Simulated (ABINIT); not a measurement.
# BP (P6_3mc): G0W0 in ABINIT against the screening cutoff in the self-energy, part 2 of 2

How does the gap of BP (P6_3mc) converge in the screening cutoff in the self-energy?

ABINIT 10.8.3; LDA and many-body steps on it, plane waves. Known limits of the many-body steps: not at the basis limit; coarse k mesh.

So far. Step 5 (2.3 Ha): The gap on the mesh goes from 0.92 eV to 1.42 eV, a correction of +0.49 eV. Step 6 (3.2 Ha): Against the run before, the gap moves by +0.202 eV.

### 7. 4.9 Ha

Level of this step: G0W0 on LDA, plane waves, norm-conserving pseudopotentials (ABINIT).

Input file run.abi:

```
acell 3*1.0 Angstrom
rprim 
  3.188315636131 0.000000000018 0.000000000000
  -1.594157818081 2.761162336164 0.000000000000
  0.000000000000 0.000000000000 5.290073530000
ntypat 2
znucl 5 15
natom 4
typat 1 1 2 2
xred 
  0.666666666667 0.333333333333 0.500407340000
  0.333333333333 0.666666666667 0.000407340000
  0.666666666667 0.333333333333 0.874592660000
  0.333333333333 0.666666666667 0.374592660000
pp_dirpath "pseudos"
pseudos "B.upf, P.upf"
ecut 34
ngkpt 3 3 2
nshiftk 1
shiftk 0 0 0
kptopt 1
chksymbreak 0
istwfk *1
occopt 1
irdwfk 1
optdriver 4
nband 113
gwcalctyp 0
ecutsigx 34
symsigma 1
nkptgw 2
kptgw 
  0.0000000000 0.0000000000 0.0000000000
  0.3333333333 0.3333333333 0.0000000000
bdgw 
  7 10
  6 11
ecuteps 4.9
irdscr 1
ppmodel 1
indata_prefix "in"
outdata_prefix "out"
tmpdata_prefix "tmp"
```

On the command line:

```
$ OMP_NUM_THREADS=1 mpirun -n 4 abinit run.abi > log
```

The log of the run:

```text
.Version 10.8.3 of ABINIT. v10.8.2 released Aug 2026.

 Symmetries : space group P6_3 m c (#186); Bravais hP (primitive hexag.)
[... echo of the input left out ...]
== DATASET  1 ==================================================================
-   mpi_nproc: 4, omp_nthreads: 1 (-1 if OMP is not activated)

--- !DatasetInfo
iteration_state: {dtset: 1, }
dimensions: {natom: 4, nkpt: 6, mband: 113, nsppol: 1, nspinor: 1, nspden: 1, mpw: 2994, }
cutoff_energies: {ecut:  34.0, pawecutdg:  -1.0, }
[...]
Band     E0 <VxcDFT>   SigX SigC(E0)      Z dSigC/dE  Sig(E)    E-E0       E
[...]
10  14.875 -12.471  -5.829  -5.784   0.773  -0.293 -11.808   0.663  15.539
       11  14.875 -12.471  -5.829  -5.784   0.773  -0.293 -11.808   0.663  15.539

== END DATASET(S) ==============================================================
================================================================================

 -outvars: echo values of variables after computation  --------
           etotal      0.0000000000E+00
            nband         113
             nkpt           6
          spgroup         186
 [... the other variables as echoed above ...]

 Calculation completed.
```

It took 4.2 s on 4 MPI ranks of Arm Neoverse V2, shared host; peak memory 0.48 GiB.

This step gave:

```
G0W0 gap on the points computed              : 1.690 eV
starting gap on the mesh                     : 0.9250 eV
k of the valence top                         : 0, 0, 0
k of the conduction bottom                   : 0.3333, 0.3333, 0
least direct G0W0 gap on the computed points : 3.554 eV
```

Against the run before, the gap moves by +0.070 eV.

### 8. 6.5 Ha

Changes to run.abi since step 7:

```diff
@@ -37,3 +37,3 @@
   6 11
-ecuteps 4.9
+ecuteps 6.5
 irdscr 1
```

The log of the run:

```text
.Version 10.8.3 of ABINIT. v10.8.2 released Aug 2026.

 Symmetries : space group P6_3 m c (#186); Bravais hP (primitive hexag.)
[... echo of the input left out ...]
== DATASET  1 ==================================================================
-   mpi_nproc: 4, omp_nthreads: 1 (-1 if OMP is not activated)

--- !DatasetInfo
iteration_state: {dtset: 1, }
dimensions: {natom: 4, nkpt: 6, mband: 113, nsppol: 1, nspinor: 1, nspden: 1, mpw: 2994, }
cutoff_energies: {ecut:  34.0, pawecutdg:  -1.0, }
[...]
Band     E0 <VxcDFT>   SigX SigC(E0)      Z dSigC/dE  Sig(E)    E-E0       E
[...]
10  14.875 -12.471  -5.829  -5.812   0.773  -0.294 -11.830   0.642  15.517
       11  14.875 -12.471  -5.829  -5.812   0.773  -0.294 -11.830   0.642  15.517

== END DATASET(S) ==============================================================
================================================================================

 -outvars: echo values of variables after computation  --------
           etotal      0.0000000000E+00
            nband         113
             nkpt           6
          spgroup         186
 [... the other variables as echoed above ...]

 Calculation completed.
```

Elapsed: 7.4 s, on 4 MPI ranks; peak memory 0.56 GiB.

Numbers from this step:

```yaml
g0w0_gap_on_the_points_computed: 1.731 eV
starting_gap_on_the_mesh: 0.9250 eV
k_of_the_valence_top: 0, 0, 0
k_of_the_conduction_bottom: 0.3333, 0.3333, 0
least_direct_g0w0_gap_on_the_computed_points: 3.588 eV
```

Against the run before, the gap moves by +0.041 eV.

### 9. Side by side

Times are wall times on 4 MPI ranks of Arm Neoverse V2, shared host. The host was busy with other work, so they are no guide to cost. A run's time includes the screening step that it read.

```csv
run,mesh,bands,screening cutoff (eV),DFT gap (eV),gap on the mesh (eV),direct (eV),ε∞ used,time
0.7 Ha,3×3×2,113,19,0.925,1.796,3.815,12.94,9.7 s
1.3 Ha,3×3×2,113,35.4,0.925,1.359,3.454,12.94,9.7 s
2.3 Ha,3×3×2,113,62.6,0.925,1.418,3.388,12.94,10 s
3.2 Ha,3×3×2,113,87.1,0.925,1.620,3.518,12.94,11 s
4.9 Ha,3×3×2,113,133.3,0.925,1.690,3.554,12.94,12 s
6.5 Ha,3×3×2,113,176.9,0.925,1.731,3.588,12.94,15 s
```

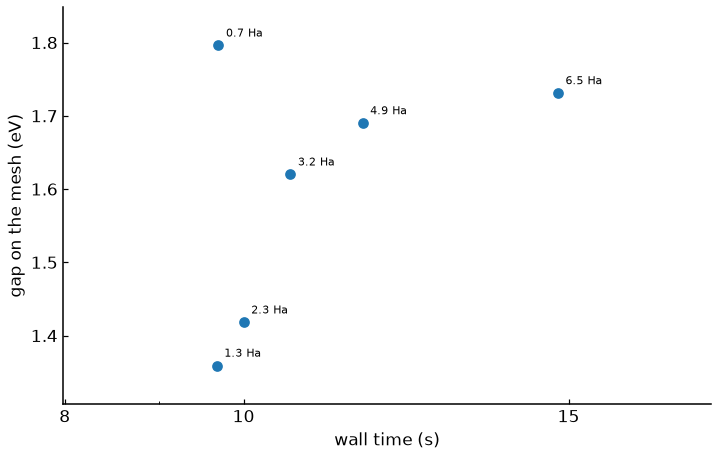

Result against wall time.

### 10. Summary of results

| Quantity | Value |
| --- | --- |
| 0.7 Ha | 1.796 eV |
| 1.3 Ha | 1.359 eV |
| 2.3 Ha | 1.418 eV |
| 3.2 Ha | 1.620 eV |
| 4.9 Ha | 1.690 eV |
| 6.5 Ha | 1.731 eV |
| known limits | not at the basis limit; coarse k mesh |

In words: The setting moved: screening cutoff in the self-energy. From 0.7 Ha to 6.5 Ha the gap moves by −0.06 eV, not steadily: it passes through 1.36 eV. The last step still moves it by +0.041 eV. Bands and screening cutoff are coupled, so a series along one setting does not show full convergence. Bands and cutoff are finite, so the gap is not at the basis limit. The miss can reach some tenths of an eV and take either sign; the mesh is an error of its own. In the G0W0 runs levels were corrected at 2 k points alone, so a gap called «on the mesh» is the least over those, and an edge elsewhere would be missed. The 3×3×2 mesh is coarse for this cell, which bears on the long-range parts of exchange and screening.

[Paths, hosts, dates, memory and timing lines, banners, echoed tables and standing remarks are left out of the program output.]

[Logs are printed without paths, hosts, clocks, repeated set-up lines and the standing remarks that a program may print on its own settings, such as how far it seeks lower states.]

[Runs of the session that timed out or met a known fault of the program may be left out.]

[Hosts, paths, dates, database ids (printed as entryN), source tags and the programs' standing remarks are cut or masked in the printed files.]

[G0W0 gaps are taken among the corrected bands and points alone; a level outside them can change the order at an edge.]

[Where the unnamed code stands beside ABINIT at settings called matched, ABINIT's density can come from a denser mesh and the files from another edition; pairs whose starting gaps differed by over 0.03 eV were left out, so agreement reads better than it is.]
